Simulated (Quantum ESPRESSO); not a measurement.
# Carriers in SrO

How do electrons and holes move in SrO? Find the band edges, their curvature and the transport coefficients against doping.

Method: DFT LDA, scalar-relativistic, plane waves, PseudoDojo norm-conserving pseudopotentials, in Quantum ESPRESSO 7.5.

## 1. Starting point

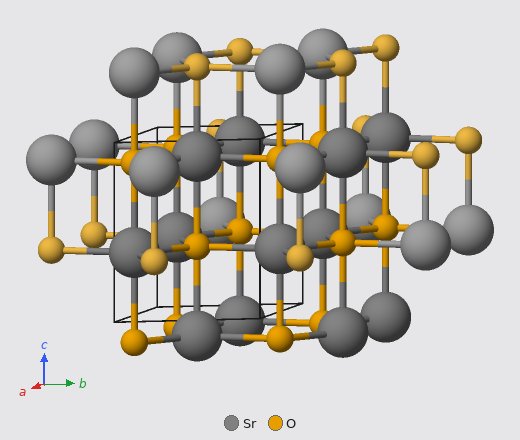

Start, viewed slightly off an axis; strontium grey, oxygen orange. 2×2×1 cells are drawn. Some periodic images of atoms are drawn too.

Coordinates:

```cif
data_structure
_symmetry_space_group_name_H-M 'P 1'
_symmetry_Int_Tables_number 1
_cell_length_a 4.2755
_cell_length_b 4.2755
_cell_length_c 5.1556
_cell_angle_alpha 90.000
_cell_angle_beta 90.000
_cell_angle_gamma 120.000
_cell_volume 81.62
loop_
_atom_site_label
_atom_site_type_symbol
_atom_site_fract_x
_atom_site_fract_y
_atom_site_fract_z
_atom_site_occupancy
Sr1 Sr 0.33333 0.66667 0.93813 1
Sr2 Sr 0.66667 0.33333 0.43813 1
O3 O 0.33333 0.66667 0.43687 1
O4 O 0.66667 0.33333 0.93687 1
```

## 2. A first look on a coarse mesh

A cheap first run: it tells metal from semiconductor and sets the mesh and the occupations of what follows.

Contents of probe.in:

```
 &control
    calculation='scf',
    prefix='x',
    outdir='./tmp',
    pseudo_dir='./pseudo',
    tprnfor=.true.,
    tstress=.true.,
    verbosity='high',
 /
 &system
    ibrav=0,
    nat=4,
    ntyp=2,
    ecutwfc=84.0,
    occupations='smearing',
    smearing='gaussian',
    degauss=0.01,
 /
 &electrons
    conv_thr=1.0d-07,
    mixing_beta=0.7,
    electron_maxstep=100,
 /
ATOMIC_SPECIES
 Sr     87.6200  Sr.upf
 O      15.9990  O.upf
CELL_PARAMETERS angstrom
     4.275465927    0.000000000    0.000000000
    -2.137732963    3.702662106    0.000000000
     0.000000000    0.000000000    5.155595000
ATOMIC_POSITIONS crystal
 Sr     0.333333333   0.666666667   0.938128000
 Sr     0.666666667   0.333333333   0.438128000
 O      0.333333333   0.666666667   0.436872000
 O      0.666666667   0.333333333   0.936872000
K_POINTS automatic
 6 6 4 0 0 0
```

On the command line:

```sh
> OMP_NUM_THREADS=1 mpirun -n 4 pw.x -nk 4 -in probe.in > probe.out
```

The program printed:

```text
Program PWSCF v.7.5

     This program is part of the open-source Quantum ESPRESSO suite
     for quantum simulation of materials; please cite
         "P. Giannozzi et al., J. Phys.:Condens. Matter 21 395502 (2009);
         "P. Giannozzi et al., J. Phys.:Condens. Matter 29 465901 (2017);
         "P. Giannozzi et al., J. Chem. Phys. 152 154105 (2020);
     in publications or presentations arising from this work. More details at

     Message from routine setup:
     using ibrav=0 with symmetry is DISCOURAGED, use correct ibrav instead

     G-vector sticks info
     --------------------
     sticks:   dense  smooth     PW     G-vecs:    dense   smooth      PW
     Sum        1507    1507    433                57291    57291    8731

     Using Slab Decomposition

     bravais-lattice index     =            0
     lattice parameter (alat)  =       8.0795  a.u.
     unit-cell volume          =     550.7734 (a.u.)^3
     number of atoms/cell      =            4
     number of atomic types    =            2
     number of electrons       =        32.00
     number of Kohn-Sham states=           20
     kinetic-energy cutoff     =      84.0000  Ry
     charge density cutoff     =     336.0000  Ry
     scf convergence threshold =      1.0E-07
     mixing beta               =       0.7000
     number of iterations used =            8  plain     mixing
     Exchange-correlation= SLA  PW   NOGX NOGC
                           (   1   4   0   0   0   0   0)

     celldm(1)=   8.079460  celldm(2)=   0.000000  celldm(3)=   0.000000
     celldm(4)=   0.000000  celldm(5)=   0.000000  celldm(6)=   0.000000

     crystal axes: (cart. coord. in units of alat)
               a(1) = (   1.000000   0.000000   0.000000 )
               a(2) = (  -0.500000   0.866025   0.000000 )
               a(3) = (   0.000000   0.000000   1.205856 )

     reciprocal axes: (cart. coord. in units 2 pi/alat)
               b(1) = (  1.000000  0.577350 -0.000000 )
               b(2) = (  0.000000  1.154701  0.000000 )
               b(3) = (  0.000000 -0.000000  0.829287 )

     PseudoPot. # 1 for Sr read from file:
     ./pseudo/Sr.upf
     Pseudo is Norm-conserving + core correction, Zval = 10.0
     Using radial grid of 1812 points,  6 beta functions with:
                l(1) =   0
                l(2) =   0
                l(3) =   1
                l(4) =   1
                l(5) =   2
                l(6) =   2

     PseudoPot. # 2 for O  read from file:
     ./pseudo/O.upf
     Pseudo is Norm-conserving + core correction, Zval =  6.0
     Using radial grid of  926 points,  5 beta functions with:
                l(1) =   0
                l(2) =   0
                l(3) =   1
                l(4) =   1
                l(5) =   2

     atomic species   valence    mass     pseudopotential
     Sr               10.00    87.62000     Sr( 1.00)
     O                 6.00    15.99900     O ( 1.00)

     12 Sym. Ops. (no inversion) found ( 6 have fractional translation)

                                    s                        frac. trans.

      isym =  1     identity

 cryst.   s( 1) = (     1          0          0      )
                  (     0          1          0      )
                  (     0          0          1      )

 cart.    s( 1) = (  1.0000000  0.0000000  0.0000000 )
                  (  0.0000000  1.0000000  0.0000000 )
                  (  0.0000000  0.0000000  1.0000000 )

      isym =  2     180 deg rotation - cart. axis [0,0,1]

 cryst.   s( 2) = (    -1          0          0      )    f =(  0.0000000 )
                  (     0         -1          0      )       (  0.0000000 )
                  (     0          0          1      )       (  0.5000000 )

 cart.    s( 2) = ( -1.0000000 -0.0000000  0.0000000 )    f =(  0.0000000 )
                  (  0.0000000 -1.0000000  0.0000000 )       (  0.0000000 )
                  (  0.0000000  0.0000000  1.0000000 )       (  0.6029279 )

      isym =  3      60 deg rotation - cryst. axis [0,0,1]

 cryst.   s( 3) = (     1          1          0      )    f =(  0.0000000 )
                  (    -1          0          0      )       (  0.0000000 )
                  (     0          0          1      )       (  0.5000000 )

 cart.    s( 3) = (  0.5000000 -0.8660254  0.0000000 )    f =(  0.0000000 )
                  (  0.8660254  0.5000000  0.0000000 )       (  0.0000000 )
                  (  0.0000000  0.0000000  1.0000000 )       (  0.6029279 )

      isym =  4      60 deg rotation - cryst. axis [0,0,-1]

 cryst.   s( 4) = (     0         -1          0      )    f =( -0.0000000 )
                  (     1          1          0      )       ( -0.0000000 )
                  (     0          0          1      )       (  0.5000000 )

 cart.    s( 4) = (  0.5000000  0.8660254  0.0000000 )    f =(  0.0000000 )
                  ( -0.8660254  0.5000000  0.0000000 )       ( -0.0000000 )
                  (  0.0000000  0.0000000  1.0000000 )       (  0.6029279 )

      isym =  5     120 deg rotation - cryst. axis [0,0,1]

 cryst.   s( 5) = (     0          1          0      )
                  (    -1         -1          0      )
                  (     0          0          1      )

 cart.    s( 5) = ( -0.5000000 -0.8660254  0.0000000 )
                  (  0.8660254 -0.5000000  0.0000000 )
                  (  0.0000000  0.0000000  1.0000000 )

      isym =  6     120 deg rotation - cryst. axis [0,0,-1]

 cryst.   s( 6) = (    -1         -1          0      )
                  (     1          0          0      )
                  (     0          0          1      )

 cart.    s( 6) = ( -0.5000000  0.8660254  0.0000000 )
                  ( -0.8660254 -0.5000000  0.0000000 )
                  (  0.0000000  0.0000000  1.0000000 )

      isym =  7     inv. 180 deg rotation - cart. axis [0,1,0]

 cryst.   s( 7) = (     1          0          0      )    f =(  0.0000000 )
                  (    -1         -1          0      )       (  0.0000000 )
                  (     0          0          1      )       (  0.5000000 )

 cart.    s( 7) = (  1.0000000 -0.0000000  0.0000000 )    f =(  0.0000000 )
                  (  0.0000000 -1.0000000  0.0000000 )       (  0.0000000 )
                  (  0.0000000  0.0000000  1.0000000 )       (  0.6029279 )

      isym =  8     inv. 180 deg rotation - cart. axis [1,0,0]

 cryst.   s( 8) = (    -1          0          0      )
                  (     1          1          0      )
                  (     0          0          1      )

 cart.    s( 8) = ( -1.0000000  0.0000000  0.0000000 )
[...]
k = 0.0000-0.5774 0.0000 (  7152 PWs)   bands (ev):

[...]
occupation numbers
[...]
k = 0.0000-0.5774 0.2073 (  7148 PWs)   bands (ev):

[...]
occupation numbers
[...]
k = 0.0000-0.5774-0.4146 (  7168 PWs)   bands (ev):

[...]
occupation numbers
[...]
k = 0.1667 0.2887 0.0000 (  7156 PWs)   bands (ev):

[...]
occupation numbers
[...]
k = 0.1667 0.2887 0.2073 (  7148 PWs)   bands (ev):

[...]
occupation numbers
[...]
k = 0.1667 0.2887-0.4146 (  7150 PWs)   bands (ev):

[...]
occupation numbers
[...]
k = 0.1667 0.4811 0.0000 (  7160 PWs)   bands (ev):

[...]
occupation numbers
[...]
k = 0.1667 0.4811 0.2073 (  7171 PWs)   bands (ev):

[...]
occupation numbers
[...]
k = 0.1667 0.4811-0.4146 (  7164 PWs)   bands (ev):

[...]
10.2499  10.2499  13.1718  13.1719

     occupation numbers
[...]
0.0000   0.0000   0.0000   0.0000

          k = 0.3333 0.5774 0.0000 (  7128 PWs)   bands (ev):

[...]
9.2100   9.2255  12.9654  12.9654

     occupation numbers
[...]
0.0000   0.0000   0.0000   0.0000

          k = 0.3333 0.5774 0.2073 (  7167 PWs)   bands (ev):

   -26.3994 -26.3994 -10.4083 -10.4083  -8.8822  -8.5051  -8.3880  -8.3880
    -7.0319  -7.0319   4.4293   4.4293   4.9523   4.9523   5.2175   5.4274
     9.4235   9.6979  12.5633  13.1989

     occupation numbers
     1.0000   1.0000   1.0000   1.0000   1.0000   1.0000   1.0000   1.0000
     1.0000   1.0000   1.0000   1.0000   1.0000   1.0000   1.0000   1.0000
     0.0000   0.0000   0.0000   0.0000

          k = 0.3333 0.5774-0.4146 (  7200 PWs)   bands (ev):

   -26.3985 -26.3985 -10.5835 -10.5835  -8.6971  -8.6971  -8.2256  -8.2256
    -6.8826  -6.8826   4.0162   4.0162   4.8044   4.8044   5.2525   5.2525
     9.8847   9.8847  13.4439  13.4440

     occupation numbers
     1.0000   1.0000   1.0000   1.0000   1.0000   1.0000   1.0000   1.0000
     1.0000   1.0000   1.0000   1.0000   1.0000   1.0000   1.0000   1.0000
     0.0000   0.0000   0.0000   0.0000

     the Fermi energy is     6.9820 ev

!    total energy              =    -203.60847182 Ry
     estimated scf accuracy    <       0.00000002 Ry
     smearing contrib. (-TS)   =      -0.00000000 Ry
     internal energy E=F+TS    =    -203.60847182 Ry

     The total energy is F=E-TS. E is the sum of the following terms:
     one-electron contribution =     -58.60256103 Ry
     hartree contribution      =      44.26939147 Ry
     xc contribution           =     -50.03832551 Ry
     ewald contribution        =    -139.23697675 Ry

     convergence has been achieved in   9 iterations

     Forces acting on atoms (cartesian axes, Ry/au):

     atom    1 type  1   force =    -0.00000000   -0.00000000   -0.00040883
     atom    2 type  1   force =    -0.00000000   -0.00000000   -0.00040883
     atom    3 type  2   force =     0.00000000   -0.00000000    0.00040883
     atom    4 type  2   force =     0.00000000   -0.00000000    0.00040883
     The non-local contrib.  to forces
     atom    1 type  1   force =    -0.00000000    0.00000000   -0.00106584
     atom    2 type  1   force =     0.00000000   -0.00000000   -0.00106584
     atom    3 type  2   force =     0.00000000    0.00000000   -0.00025483
     atom    4 type  2   force =     0.00000000   -0.00000000   -0.00025483
     The ionic contribution  to forces
     atom    1 type  1   force =     0.00000002   -0.00000001   -0.02678894
     atom    2 type  1   force =    -0.00000002    0.00000001   -0.02678894
     atom    3 type  2   force =     0.00000002   -0.00000001    0.02678894
     atom    4 type  2   force =    -0.00000002    0.00000001    0.02678894
     The local contribution  to forces
     atom    1 type  1   force =     0.00000004   -0.00000002    0.02748446
     atom    2 type  1   force =    -0.00000011    0.00000006    0.02748446
     atom    3 type  2   force =     0.00000007   -0.00000004   -0.02604753
     atom    4 type  2   force =    -0.00000020    0.00000012   -0.02604753
     The core correction contribution to forces
[...]
The Hubbard contrib.    to forces
     atom    1 type  1   force =     0.00000000    0.00000000    0.00000000
     atom    2 type  1   force =     0.00000000    0.00000000    0.00000000
     atom    3 type  2   force =     0.00000000    0.00000000    0.00000000
     atom    4 type  2   force =     0.00000000    0.00000000    0.00000000
     The SCF correction term to forces
     atom    1 type  1   force =    -0.00000000    0.00000000   -0.00000016
     atom    2 type  1   force =    -0.00000000    0.00000000   -0.00000016
     atom    3 type  2   force =    -0.00000000    0.00000000    0.00000003
     atom    4 type  2   force =     0.00000000   -0.00000000    0.00000003

     Total force =     0.000818     Total SCF correction =     0.000000

     Computing stress (Cartesian axis) and pressure

          total   stress  (Ry/bohr**3)                   (kbar)     P=      -46.37
  -0.00030249   0.00000000   0.00000000          -44.50        0.00        0.00
   0.00000000  -0.00030249   0.00000000            0.00      -44.50        0.00
   0.00000000   0.00000000  -0.00034076            0.00        0.00      -50.13

     kinetic stress (kbar)  14394.94     -0.00      0.00
                               -0.00  14394.94      0.00
                                0.00      0.00  14423.12

     local   stress (kbar)  -5414.28     -0.00      0.00
                               -0.00  -5414.28     -0.00
                                0.00     -0.00 -12920.09

     nonloc. stress (kbar)   5364.18     -0.00      0.00
                               -0.00   5364.18     -0.00
                                0.00     -0.00   5357.63

     hartree stress (kbar)   2900.54      0.00      0.00
                                0.00   2900.54     -0.00
                                0.00     -0.00   6022.75

     exc-cor stress (kbar)   1718.78      0.00      0.00
                                0.00   1718.78      0.00
                                0.00      0.00   1718.78

     corecor stress (kbar)  -5160.17     -0.00     -0.00
                               -0.00  -5160.17      0.00
                               -0.00      0.00  -5160.76

     ewald   stress (kbar) -13848.50      0.00     -0.00
                                0.00 -13848.50      0.00
                               -0.00      0.00  -9491.56

     hubbard stress (kbar)      0.00      0.00      0.00
                                0.00      0.00      0.00
                                0.00      0.00      0.00

     DFT-D   stress (kbar)      0.00      0.00      0.00
[...]
XDM     stress (kbar)      0.00      0.00      0.00
[...]
dft-nl  stress (kbar)      0.00      0.00      0.00
                                0.00      0.00      0.00
                                0.00      0.00      0.00

     TS-vdW  stress (kbar)      0.00      0.00      0.00
                                0.00      0.00      0.00
                                0.00      0.00      0.00

     MDB     stress (kbar)      0.00      0.00      0.00
                                0.00      0.00      0.00
                                0.00      0.00      0.00

     3D-RISM stress (kbar)      0.00      0.00      0.00
                                0.00      0.00      0.00
                                0.00      0.00      0.00

     Writing all to output data dir ./tmp/x.save/ :
     XML data file, charge density, pseudopotentials, collected wavefunctions

   JOB DONE.
```

The job ended after 13 s (4 MPI ranks of Arm Neoverse V2, shared host; peak memory 0.11 GiB; 50 s of CPU time).

A gap read on the k-mesh alone can miss the band edges.

This step gave:

```yaml
free_energy: -2770.2344 eV
energy_per_atom: -692.5586 eV
volume_per_atom: 20.40 Å³
pressure: -4.638 GPa
gap_on_the_ground_state_mesh: 2.467 eV
```

The cell starts stretched (-4.6 GPa), and the mesh shows a gap of 2.47 eV.

[end of part 1 of 5]

[Launcher and loader lines and one remark on files are left out of these logs.]

[Logs are printed without paths, hosts, clocks, repeated set-up lines and the standing remarks that a program may print on its own settings, such as how far it seeks lower states.]

[Hosts, paths, dates, database ids (printed as entryN), source tags and the programs' standing remarks are cut or masked in the printed files.]
